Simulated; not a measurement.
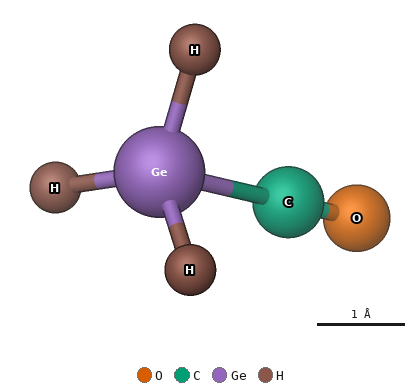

**Figure 1.** The structure (ball-and-stick view, seen at a tilt). Sticks mark near contacts.

# Run report: CH$_{3}$GeO (charge +1), single-point calculation

CH$_{3}$GeO, charge +1, computed with RKS B3LYP-D4/def2-TZVPP.

The geometry comes from this level: PBE0-D4/def2-TZVP.

### Input
```yaml
crystal:
  periodic: [false, false, false]
  atoms:
    - {symbol: O, position_ang: [1.182920, -1.844420, 0.320968]}
    - {symbol: C, position_ang: [0.720247, -0.858794, 0.107887]}
    - {symbol: Ge, position_ang: [-0.152762, 1.001089, -0.294344]}
    - {symbol: H, position_ang: [-1.425555, 0.489581, -0.951181]}
    - {symbol: H, position_ang: [0.947434, 1.552077, -1.188248]}
    - {symbol: H, position_ang: [-0.233482, 1.501330, 1.139635]}
basis:
  gaussian: {orbitals: def2-TZVPP}
total_charge: 1
hamiltonian: {xc: {name: B3LYP}, dispersion: d4}
```

Run on 2 threads of Arm Neoverse V2, 23 GiB of memory available, shared host.

Run as:
```bash
dft run in.yaml --threads 2 --pin off --events-out ev --progress --plain --max-ram 4352MiB
```

### What the program printed
```
Functional definition: B3LYP
  name "B3LYP"
  cite "Stephens, Devlin, Chabalowski & Frisch, J. Phys. Chem. 98, 11623 (1994) doi:10.1021/j100096a001"
  cite "Becke, Phys. Rev. A 38, 3098 (1988) doi:10.1103/PhysRevA.38.3098"
  cite "Lee, Yang & Parr, Phys. Rev. B 37, 785 (1988) doi:10.1103/PhysRevB.37.785"
  cite "Vosko, Wilk & Nusair, Can. J. Phys. 58, 1200 (1980) doi:10.1139/p80-159"
  parameter a0 = 0.2
  parameter ax = 0.72
  parameter ac = 0.81
  exchange = (1 - a0 - ax)*slater_x + ax*b88_x + a0*exact_x
  correlation = (1 - ac)*vwn_rpa_c + ac*lyp_c
897 factors; their error is unknown
mean field evaluation 1: about -59636.6455 eV, gradient 7.2e1 eV
mean field evaluation 2: about -59607.8836 eV, gradient 1.4e2 eV
mean field evaluation 4: about -59644.7493 eV, gradient 7.2e0 eV
mean field evaluation 8: about -59644.8602 eV, gradient 1.1e-1 eV
mean field evaluation 16: about -59645.0826 eV, gradient 1.7e-5 eV
mean field -59645.08261991 eV, -2191.9163573926 hartree, gradient 1.7e-5 eV, S^2 0.000000; 0 other end points of the search recorded, 0 dependent functions left out
reference -59645.08283376 eV, -2191.9163652513 hartree; 24, 24 occupied and 128, 128 virtual orbitals, 897 factors
Total energy: -59645.19429387 eV, -2191.9204613350 hartree
```

### Key numbers

```csv
quantity,value
outcome,converged
total energy,−59645.1943 eV
mean-field energy,−59645.0828 eV
dispersion energy,−0.1115 eV
SCF solution under orbital rotations,stable
wall time,1.6 s (CPU time 3.1 s)
peak memory,0.28 GiB
```
